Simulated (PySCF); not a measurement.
# C₃H₆O: core binding energies at several levels of theory

Aim: compute the core binding energies of C₃H₆O (`C=CCO`) at several levels, and see how far they spread and what each costs.

Computed with PySCF 2.14.0, with density-fitted response routines of our own, on a single molecule in the gas phase. Atoms count from 0, in the outputs and in this text.

**Measured values to compare with.**

From Abu-samha, Wang, Carroll, Saethre, Boerve, Phys. Chem. Chem. Phys. 2026 (oxygen 1s photoelectron spectroscopy of gaseous alcohols), for the gas: O1s binding energy of O3 538.746 eV; C1s binding energy of C2 292.393 eV.

The runs below are set against these values where they give the same quantity.

**1. Starting geometry**

10 atoms, charge 0, multiplicity 1; geometry from: GFN2-xTB. The atoms were then displaced at random by about 0.01 Å, so the start is not that level's minimum.

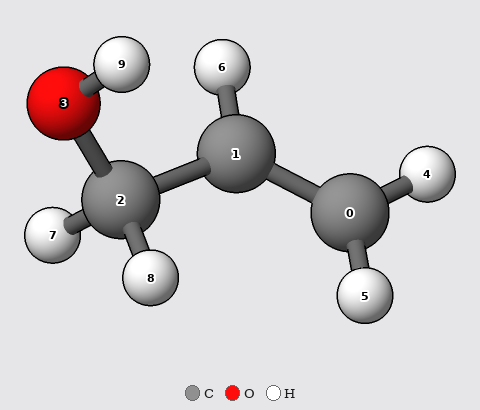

As it starts; carbon grey, oxygen red, hydrogen white, atoms numbered; sticks join atoms by distance.

**2. Optimising the geometry at PBE0-D3(BJ)/def2-SVP**

The job: settings as JSON, then the geometry in Å.

```
{"job": {"xc": "PBE0", "basis": "def2-SVP", "d3": "d3bj", "grid": 1, "shake": 0.01, "kind": "geom"}, "charge": 0, "multiplicity": 1}
C      1.546010     0.204440     0.336770
C      0.359260     0.471580    -0.246290
C     -0.771550    -0.522190    -0.366370
O     -1.968140     0.022510     0.013270
H      2.301600     0.964240     0.377800
H      1.749290    -0.728520     0.757500
H      0.155060     1.445400    -0.667000
H     -0.857570    -0.811220    -1.410120
H     -0.523720    -1.413090     0.252770
H     -1.939800     0.345910     0.930590
```

On the command line:

```
$ OMP_NUM_THREADS=1 python probes_run.py task.json out
```

This one command runs all jobs of the session in turn.

The program printed:

```text
step   0  E = -192.74609115  max force = 0.036079
step   1  E = -192.75059848  max force = 0.009390
step   2  E = -192.75083646  max force = 0.004018
step   3  E = -192.75093058  max force = 0.003921
step   4  E = -192.75103355  max force = 0.001606
step   5  E = -192.75106630  max force = 0.000841
step   6  E = -192.75108853  max force = 0.000479
step   7  E = -192.75109333  max force = 0.000364
optimisation converged
```

It took 24 s on 1 thread of Arm Neoverse N1, shared host; peak memory 0.35 GiB.

The steps of the relaxation:

| step | energy from step 0 (eV) | largest force component (eV/Å) |
| --- | --- | --- |
| 0 | 0.0000 | 1.8553 |
| 1 | -0.1227 | 0.4829 |
| 2 | -0.1291 | 0.2066 |
| 3 | -0.1317 | 0.2016 |
| 4 | -0.1345 | 0.0826 |
| 5 | -0.1354 | 0.0432 |
| 6 | -0.1360 | 0.0246 |
| 7 | -0.1361 | 0.0187 |

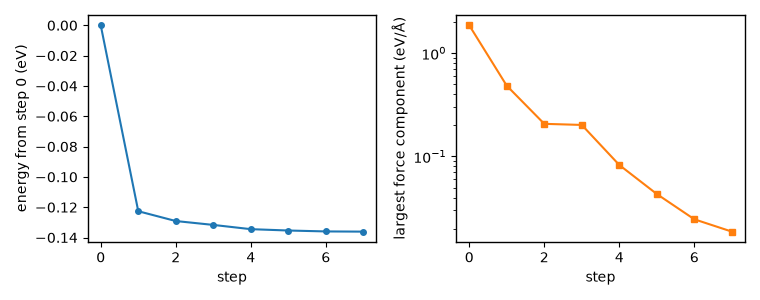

Energy and largest force along the relaxation.

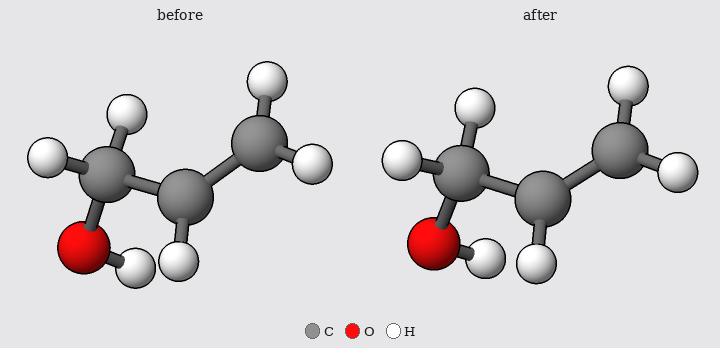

Before and after, at one scale.

Close pairs (by a distance rule), those that changed most:

| bond | before (Å) | after (Å) | change (Å) |
| --- | --- | --- | --- |
| C0–H5 | 1.043 | 1.096 | +0.052 |
| C2–O3 | 1.368 | 1.404 | +0.036 |
| C0–H4 | 1.072 | 1.093 | +0.021 |
| C1–H6 | 1.080 | 1.097 | +0.017 |
| C2–H7 | 1.086 | 1.103 | +0.017 |
| C0–C1 | 1.349 | 1.333 | -0.016 |
| C1–C2 | 1.510 | 1.497 | -0.013 |
| O3–H9 | 0.973 | 0.963 | -0.010 |

The end geometry stands in the next job.

| at the end point | value |
| --- | --- |
| point group (found at 0.08 Å tolerance) | C1 |
| rotational constants (GHz, main isotopes) | 26.593, 4.318, 4.201 |
| dipole moment (D) | 1.46 |

**3. Core-electron binding energies: SCAN, X2C**

The job: settings as JSON, then the geometry in Å.

```
{"job": {"kind": "xps"}, "charge": 0, "multiplicity": 1}
C      1.475442     0.269917     0.469826
C      0.358080     0.492369    -0.223047
C     -0.719634    -0.521146    -0.453952
O     -1.985316    -0.057700    -0.060760
H      2.233156     1.046063     0.606529
H      1.678926    -0.707379     0.921535
H      0.169313     1.481634    -0.659051
H     -0.798252    -0.736226    -1.533333
H     -0.446252    -1.475689     0.040272
H     -1.926467     0.186178     0.869263
```

Level: delta-SCF UKS SCAN, pcX-2 on the ionised atom, pcseg-1 elsewhere, spin-free X2C.

The program printed:

```text
ground state, core basis on atom 0 (C), 117 functions
  cycle   1  E = -193.01691955  |g| = 6.23e-01
  cycle   2  E = -192.91845356  |g| = 9.47e-01
  cycle   3  E = -193.09588229  |g| = 1.16e-01
  cycle   4  E = -193.09863086  |g| = 3.71e-02
  cycle   5  E = -193.09893524  |g| = 1.20e-02
  cycle   6  E = -193.09895963  |g| = 6.85e-03
  cycle   7  E = -193.09897305  |g| = 6.53e-04
  cycle   8  E = -193.09897285  |g| = 2.38e-04
  E(ground) = -193.10714522 Eh
hole in C 1s of atom 0
  cycle   1  E = -181.84970012  |g| = 1.50e+00
  cycle   2  E = -179.96139958  |g| = 2.22e+00
  cycle   3  E = -182.04944063  |g| = 9.35e-01
  cycle   4  E = -182.37950044  |g| = 3.05e-01
  cycle   5  E = -182.40895253  |g| = 1.70e-01
  cycle   6  E = -182.42140666  |g| = 4.25e-02
  cycle   7  E = -182.42235715  |g| = 1.04e-02
  cycle   8  E = -182.42241487  |g| = 6.73e-03
  cycle   9  E = -182.42244178  |g| = 2.52e-03
  cycle  10  E = -182.42245265  |g| = 1.10e-03
  cycle  11  E = -182.42245673  |g| = 4.27e-04
  E(ion) = -182.43003066 Eh   <S^2> = 0.7883   hole on atom = 1.000   binding energy = 290.539 eV
ground state, core basis on atom 1 (C), 117 functions
  cycle   1  E = -193.09955971  |g| = 6.23e-02
  cycle   2  E = -193.09881316  |g| = 6.04e-02
  cycle   3  E = -193.09939258  |g| = 3.82e-02
  cycle   4  E = -193.09978539  |g| = 5.00e-03
  cycle   5  E = -193.09979138  |g| = 6.10e-04
  cycle   6  E = -193.09979184  |g| = 2.78e-04
  E(ground) = -193.10827605 Eh
hole in C 1s of atom 1
  cycle   1  E = -181.84575857  |g| = 1.51e+00
  cycle   2  E = -180.99001178  |g| = 1.95e+00
  cycle   3  E = -182.30572980  |g| = 5.04e-01
  cycle   4  E = -182.37825105  |g| = 2.88e-01
  cycle   5  E = -182.41449082  |g| = 5.77e-02
  cycle   6  E = -182.41576068  |g| = 1.85e-02
  cycle   7  E = -182.41593222  |g| = 1.24e-02
  cycle   8  E = -182.41604871  |g| = 6.62e-03
  cycle   9  E = -182.41609919  |g| = 3.41e-03
  cycle  10  E = -182.41613619  |g| = 2.13e-03
  cycle  11  E = -182.41614831  |g| = 7.95e-04
  cycle  12  E = -182.41615096  |g| = 3.19e-04
  E(ion) = -182.42359579 Eh   <S^2> = 0.8135   hole on atom = 1.000   binding energy = 290.745 eV
ground state, core basis on atom 2 (C), 117 functions
  cycle   1  E = -193.10117798  |g| = 5.93e-02
  cycle   2  E = -193.10096319  |g| = 3.58e-02
  cycle   3  E = -193.10089830  |g| = 3.83e-02
  cycle   4  E = -193.10128719  |g| = 6.03e-03
  cycle   5  E = -193.10129525  |g| = 9.83e-04
  cycle   6  E = -193.10129686  |g| = 3.57e-04
  E(ground) = -193.10880586 Eh
hole in C 1s of atom 2
  cycle   1  E = -181.80605522  |g| = 1.50e+00
  cycle   2  E = -180.90443595  |g| = 1.99e+00
  cycle   3  E = -182.26935799  |g| = 4.44e-01
  cycle   4  E = -182.30521483  |g| = 3.09e-01
  cycle   5  E = -182.35465073  |g| = 7.72e-02
  cycle   6  E = -182.35736079  |g| = 3.13e-02
  cycle   7  E = -182.35777962  |g| = 1.02e-02
  cycle   8  E = -182.35782243  |g| = 6.01e-03
  cycle   9  E = -182.35784944  |g| = 2.08e-03
  cycle  10  E = -182.35785968  |g| = 1.21e-03
  cycle  11  E = -182.35786569  |g| = 7.43e-04
  cycle  12  E = -182.35786830  |g| = 5.10e-04
  cycle  13  E = -182.35787128  |g| = 1.96e-04
  E(ion) = -182.36463172 Eh   <S^2> = 0.7750   hole on atom = 1.000   binding energy = 292.364 eV
ground state, core basis on atom 3 (O), 117 functions
  cycle   1  E = -193.12836322  |g| = 9.30e-02
  cycle   2  E = -193.12823019  |g| = 3.53e-02
  cycle   3  E = -193.12804611  |g| = 4.83e-02
  cycle   4  E = -193.12845492  |g| = 3.00e-03
  cycle   5  E = -193.12845694  |g| = 8.99e-04
  cycle   6  E = -193.12845635  |g| = 2.95e-04
  E(ground) = -193.13448068 Eh
hole in O 1s of atom 3
  cycle   1  E = -172.52414548  |g| = 2.21e+00
  cycle   2  E = -171.71276212  |g| = 2.33e+00
  cycle   3  E = -173.16587106  |g| = 5.97e-01
  cycle   4  E = -173.24002246  |g| = 3.82e-01
  cycle   5  E = -173.31649313  |g| = 1.43e-01
  cycle   6  E = -173.32715084  |g| = 4.96e-02
  cycle   7  E = -173.32834121  |g| = 7.57e-03
  cycle   8  E = -173.32836397  |g| = 4.49e-03
  cycle   9  E = -173.32837460  |g| = 1.29e-03
  cycle  10  E = -173.32837557  |g| = 4.68e-04
  E(ion) = -173.33532906 Eh   <S^2> = 0.7630   hole on atom = 1.000   binding energy = 538.762 eV
```

Run time: 25 s. Hardware: 1 thread of Arm Neoverse N1, shared host; peak memory 0.38 GiB.

Binding energies by hole, beside the orbital energy of the ground state; the difference holds orbital relaxation and, for a density functional, its self-interaction error:

| hole | stands for | environment | ΔSCF (eV) | −ε (eV) | ⟨S²⟩ | measured (eV) |
| --- | --- | --- | --- | --- | --- | --- |
| C1s on C0 | C0 | terminal =CH2 carbon | 290.54 | 273.7 | 0.788 | – |
| C1s on C1 | C1 | alkene CH | 290.74 | 273.9 | 0.814 | – |
| C1s on C2 | C2 | allylic sp3 CH2 bonded to O | 292.36 | 275.0 | 0.775 | 292.39 |
| O1s on O3 | O3 | alcohol oxygen | 538.76 | 516.7 | 0.763 | 538.75 |

Measured: gas; Abu-samha, Wang, Carroll, Saethre, Boerve, Phys. Chem. Chem. Phys. 2026 (oxygen 1s photoelectron spectroscopy of gaseous alcohols).

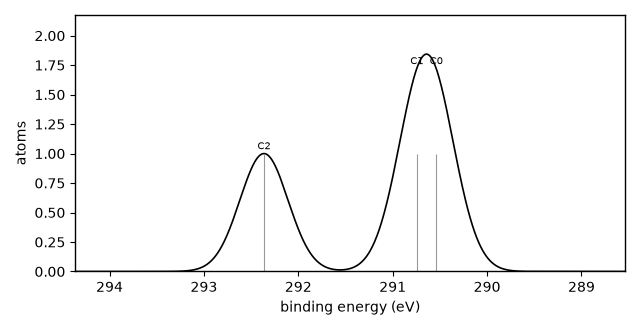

The C1s photoelectron lines, weighted by the number of atoms. Lines are broadened to a width of 0.60 eV (Gaussian).

**4. X-ray photoelectron lines: r2SCAN, X2C**

Settings changed since step 3:

```diff
@@ -1,2 +1,2 @@
-{"job": {"kind": "xps"}, "charge": 0, "multiplicity": 1}
+{"job": {"kind": "xps", "xc": "r2SCAN"}, "charge": 0, "multiplicity": 1}
 C      1.475442     0.269917     0.469826
```

Level: delta-SCF UKS r2SCAN, pcX-2 on the ionised atom, pcseg-1 elsewhere, spin-free X2C.

The program printed:

```text
ground state, core basis on atom 0 (C), 117 functions
  cycle   1  E = -192.99396405  |g| = 6.30e-01
  cycle   2  E = -192.88424973  |g| = 9.84e-01
  cycle   3  E = -193.07305991  |g| = 1.14e-01
  cycle   4  E = -193.07585856  |g| = 3.10e-02
  cycle   5  E = -193.07608903  |g| = 7.42e-03
  cycle   6  E = -193.07609443  |g| = 5.71e-03
  cycle   7  E = -193.07610435  |g| = 5.97e-04
  cycle   8  E = -193.07610392  |g| = 2.05e-04
  E(ground) = -193.07596937 Eh
hole in C 1s of atom 0
  cycle   1  E = -181.83522384  |g| = 1.50e+00
  cycle   2  E = -179.93358599  |g| = 2.23e+00
  cycle   3  E = -182.02558384  |g| = 9.36e-01
  cycle   4  E = -182.35764845  |g| = 3.00e-01
  cycle   5  E = -182.38578302  |g| = 1.69e-01
  cycle   6  E = -182.39864788  |g| = 4.08e-02
  cycle   7  E = -182.39954038  |g| = 8.88e-03
  cycle   8  E = -182.39959281  |g| = 5.32e-03
  cycle   9  E = -182.39961553  |g| = 2.31e-03
  cycle  10  E = -182.39962747  |g| = 9.69e-04
  cycle  11  E = -182.39962863  |g| = 1.88e-04
  E(ion) = -182.39943582 Eh   <S^2> = 0.7855   hole on atom = 1.000   binding energy = 290.523 eV
ground state, core basis on atom 1 (C), 117 functions
  cycle   1  E = -193.07701007  |g| = 6.52e-02
  cycle   2  E = -193.07631624  |g| = 5.70e-02
  cycle   3  E = -193.07659828  |g| = 4.63e-02
  cycle   4  E = -193.07718170  |g| = 3.76e-03
  cycle   5  E = -193.07718567  |g| = 6.30e-04
  cycle   6  E = -193.07718581  |g| = 1.67e-04
  E(ground) = -193.07712297 Eh
hole in C 1s of atom 1
  cycle   1  E = -181.83198436  |g| = 1.51e+00
  cycle   2  E = -180.95599599  |g| = 1.96e+00
  cycle   3  E = -182.28387325  |g| = 4.97e-01
  cycle   4  E = -182.35505940  |g| = 2.88e-01
  cycle   5  E = -182.39163653  |g| = 4.97e-02
  cycle   6  E = -182.39276412  |g| = 1.48e-02
  cycle   7  E = -182.39291639  |g| = 7.78e-03
  cycle   8  E = -182.39299435  |g| = 5.63e-03
  cycle   9  E = -182.39304350  |g| = 3.04e-03
  cycle  10  E = -182.39307553  |g| = 1.06e-03
  cycle  11  E = -182.39307665  |g| = 1.81e-04
  E(ion) = -182.39293259 Eh   <S^2> = 0.8057   hole on atom = 1.000   binding energy = 290.732 eV
ground state, core basis on atom 2 (C), 117 functions
  cycle   1  E = -193.07756610  |g| = 6.49e-02
  cycle   2  E = -193.07744746  |g| = 3.45e-02
  cycle   3  E = -193.07752652  |g| = 2.85e-02
  cycle   4  E = -193.07768938  |g| = 7.57e-03
  cycle   5  E = -193.07770454  |g| = 1.02e-03
  cycle   6  E = -193.07770500  |g| = 3.75e-04
  E(ground) = -193.07765482 Eh
hole in C 1s of atom 2
  cycle   1  E = -181.79107958  |g| = 1.50e+00
  cycle   2  E = -180.87525501  |g| = 1.99e+00
  cycle   3  E = -182.24323267  |g| = 4.46e-01
  cycle   4  E = -182.27959023  |g| = 3.22e-01
  cycle   5  E = -182.33314267  |g| = 7.09e-02
  cycle   6  E = -182.33535035  |g| = 2.81e-02
  cycle   7  E = -182.33567871  |g| = 7.49e-03
  cycle   8  E = -182.33570381  |g| = 2.85e-03
  cycle   9  E = -182.33571052  |g| = 8.77e-04
  cycle  10  E = -182.33571271  |g| = 3.47e-04
  E(ion) = -182.33570881 Eh   <S^2> = 0.7671   hole on atom = 1.000   binding energy = 292.303 eV
ground state, core basis on atom 3 (O), 117 functions
  cycle   1  E = -193.10415597  |g| = 1.02e-01
  cycle   2  E = -193.10383120  |g| = 5.27e-02
  cycle   3  E = -193.10375111  |g| = 5.73e-02
  cycle   4  E = -193.10433182  |g| = 5.08e-03
  cycle   5  E = -193.10433697  |g| = 1.32e-03
  cycle   6  E = -193.10433718  |g| = 3.93e-04
  E(ground) = -193.10468077 Eh
hole in O 1s of atom 3
  cycle   1  E = -172.50838996  |g| = 2.21e+00
  cycle   2  E = -171.63538694  |g| = 2.37e+00
  cycle   3  E = -173.14109057  |g| = 5.93e-01
  cycle   4  E = -173.21662791  |g| = 3.90e-01
  cycle   5  E = -173.29492071  |g| = 1.48e-01
  cycle   6  E = -173.30547974  |g| = 4.72e-02
  cycle   7  E = -173.30659919  |g| = 5.75e-03
  cycle   8  E = -173.30661189  |g| = 2.50e-03
  cycle   9  E = -173.30661589  |g| = 6.17e-04
  cycle  10  E = -173.30661580  |g| = 2.82e-04
  E(ion) = -173.30674264 Eh   <S^2> = 0.7602   hole on atom = 1.000   binding energy = 538.729 eV
```

Wall time 24 s (1 thread of Arm Neoverse N1, shared host); peak memory 0.39 GiB.

Binding energies by hole, beside the orbital energy of the ground state; the difference holds orbital relaxation and, for a density functional, its self-interaction error:

| hole | stands for | environment | ΔSCF (eV) | −ε (eV) | ⟨S²⟩ | measured (eV) |
| --- | --- | --- | --- | --- | --- | --- |
| C1s on C0 | C0 | terminal =CH2 carbon | 290.52 | 273.3 | 0.785 | – |
| C1s on C1 | C1 | alkene CH | 290.73 | 273.4 | 0.806 | – |
| C1s on C2 | C2 | allylic sp3 CH2 bonded to O | 292.30 | 274.6 | 0.767 | 292.39 |
| O1s on O3 | O3 | alcohol oxygen | 538.73 | 516.2 | 0.760 | 538.75 |

Measured: gas; Abu-samha, Wang, Carroll, Saethre, Boerve, Phys. Chem. Chem. Phys. 2026 (oxygen 1s photoelectron spectroscopy of gaseous alcohols).

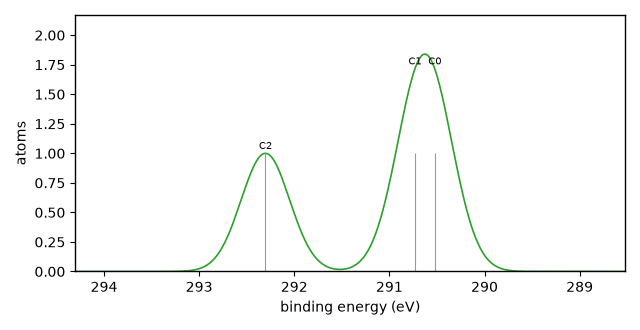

The C1s photoelectron lines, weighted by the number of atoms. Lines are broadened to a width of 0.60 eV (Gaussian).

**5. Core holes by ΔSCF: B3LYP, X2C**

Settings changed since step 4:

```diff
@@ -1,2 +1,2 @@
-{"job": {"kind": "xps", "xc": "r2SCAN"}, "charge": 0, "multiplicity": 1}
+{"job": {"kind": "xps", "xc": "B3LYP"}, "charge": 0, "multiplicity": 1}
 C      1.475442     0.269917     0.469826
```

With the program's defaults for keys left out, this is: delta-SCF UKS B3LYP, pcX-2 on the ionised atom, pcseg-1 elsewhere, spin-free X2C.

The program printed:

```text
ground state, core basis on atom 0 (C), 117 functions
  cycle   1  E = -193.12483336  |g| = 6.20e-01
  cycle   2  E = -193.04955821  |g| = 8.95e-01
  cycle   3  E = -193.20033117  |g| = 8.36e-02
  cycle   4  E = -193.20172385  |g| = 2.95e-02
  cycle   5  E = -193.20194054  |g| = 3.93e-03
  cycle   6  E = -193.20194475  |g| = 8.52e-04
  cycle   7  E = -193.20194487  |g| = 2.75e-04
  E(ground) = -193.20172013 Eh
hole in C 1s of atom 0
  cycle   1  E = -181.95508798  |g| = 1.51e+00
  cycle   2  E = -180.94806423  |g| = 1.98e+00
  cycle   3  E = -182.37770229  |g| = 5.83e-01
  cycle   4  E = -182.47968979  |g| = 3.19e-01
  cycle   5  E = -182.51614468  |g| = 7.94e-02
  cycle   6  E = -182.51861129  |g| = 2.12e-02
  cycle   7  E = -182.51886286  |g| = 4.04e-03
  cycle   8  E = -182.51888667  |g| = 2.50e-03
  cycle   9  E = -182.51889319  |g| = 1.24e-03
  cycle  10  E = -182.51889804  |g| = 4.36e-04
  E(ion) = -182.51866479 Eh   <S^2> = 0.7697   hole on atom = 1.000   binding energy = 290.701 eV
ground state, core basis on atom 1 (C), 117 functions
  cycle   1  E = -193.20238909  |g| = 4.35e-02
  cycle   2  E = -193.20226779  |g| = 2.80e-02
  cycle   3  E = -193.20231794  |g| = 2.37e-02
  cycle   4  E = -193.20245737  |g| = 2.91e-03
  cycle   5  E = -193.20245998  |g| = 3.17e-04
  E(ground) = -193.20243181 Eh
hole in C 1s of atom 1
  cycle   1  E = -181.95226278  |g| = 1.52e+00
  cycle   2  E = -181.25962905  |g| = 1.87e+00
  cycle   3  E = -182.43949151  |g| = 4.11e-01
  cycle   4  E = -182.49093125  |g| = 2.16e-01
  cycle   5  E = -182.51237675  |g| = 3.28e-02
  cycle   6  E = -182.51284849  |g| = 1.06e-02
  cycle   7  E = -182.51291912  |g| = 4.59e-03
  cycle   8  E = -182.51295064  |g| = 2.92e-03
  cycle   9  E = -182.51296833  |g| = 1.41e-03
  cycle  10  E = -182.51297546  |g| = 4.94e-04
  E(ion) = -182.51292457 Eh   <S^2> = 0.7757   hole on atom = 1.000   binding energy = 290.876 eV
ground state, core basis on atom 2 (C), 117 functions
  cycle   1  E = -193.20304701  |g| = 4.50e-02
  cycle   2  E = -193.20300497  |g| = 2.60e-02
  cycle   3  E = -193.20308313  |g| = 1.69e-02
  cycle   4  E = -193.20313597  |g| = 3.18e-03
  cycle   5  E = -193.20313800  |g| = 2.53e-04
  E(ground) = -193.20313333 Eh
hole in C 1s of atom 2
  cycle   1  E = -181.91102420  |g| = 1.51e+00
  cycle   2  E = -181.23734366  |g| = 1.87e+00
  cycle   3  E = -182.40136229  |g| = 3.61e-01
  cycle   4  E = -182.43311235  |g| = 2.22e-01
  cycle   5  E = -182.45538249  |g| = 4.10e-02
  cycle   6  E = -182.45607880  |g| = 1.66e-02
  cycle   7  E = -182.45620496  |g| = 4.00e-03
  cycle   8  E = -182.45621277  |g| = 1.76e-03
  cycle   9  E = -182.45621501  |g| = 5.28e-04
  cycle  10  E = -182.45621607  |g| = 1.40e-04
  E(ion) = -182.45628999 Eh   <S^2> = 0.7609   hole on atom = 1.000   binding energy = 292.437 eV
ground state, core basis on atom 3 (O), 117 functions
  cycle   1  E = -193.23069890  |g| = 6.64e-02
  cycle   2  E = -193.23060580  |g| = 3.22e-02
  cycle   3  E = -193.23061226  |g| = 3.19e-02
  cycle   4  E = -193.23078249  |g| = 1.99e-03
  cycle   5  E = -193.23078307  |g| = 4.70e-04
  E(ground) = -193.23041481 Eh
hole in O 1s of atom 3
  cycle   1  E = -172.63957610  |g| = 2.23e+00
  cycle   2  E = -172.12873388  |g| = 2.23e+00
  cycle   3  E = -173.36230023  |g| = 4.32e-01
  cycle   4  E = -173.40104893  |g| = 2.55e-01
  cycle   5  E = -173.43533468  |g| = 6.98e-02
  cycle   6  E = -173.43748232  |g| = 2.47e-02
  cycle   7  E = -173.43778753  |g| = 2.49e-03
  cycle   8  E = -173.43779107  |g| = 1.11e-03
  cycle   9  E = -173.43779107  |g| = 3.45e-04
  E(ion) = -173.43745557 Eh   <S^2> = 0.7572   hole on atom = 1.000   binding energy = 538.594 eV
```

It took 23 s on 1 thread of Arm Neoverse N1, shared host; peak memory 0.45 GiB.

The holes in one table. −ε is the ground-state orbital energy:

| hole | stands for | environment | ΔSCF (eV) | −ε (eV) | ⟨S²⟩ | measured (eV) |
| --- | --- | --- | --- | --- | --- | --- |
| C1s on C0 | C0 | terminal =CH2 carbon | 290.70 | 277.1 | 0.770 | – |
| C1s on C1 | C1 | alkene CH | 290.88 | 277.2 | 0.776 | – |
| C1s on C2 | C2 | allylic sp3 CH2 bonded to O | 292.44 | 278.4 | 0.761 | 292.39 |
| O1s on O3 | O3 | alcohol oxygen | 538.59 | 520.9 | 0.757 | 538.75 |

Measured: gas; Abu-samha, Wang, Carroll, Saethre, Boerve, Phys. Chem. Chem. Phys. 2026 (oxygen 1s photoelectron spectroscopy of gaseous alcohols).

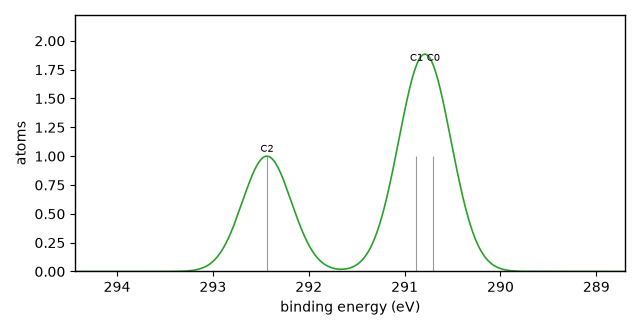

The C1s photoelectron lines, weighted by the number of atoms. Lines are broadened to a width of 0.60 eV (Gaussian).

(Part 1 of 4 ends here.)
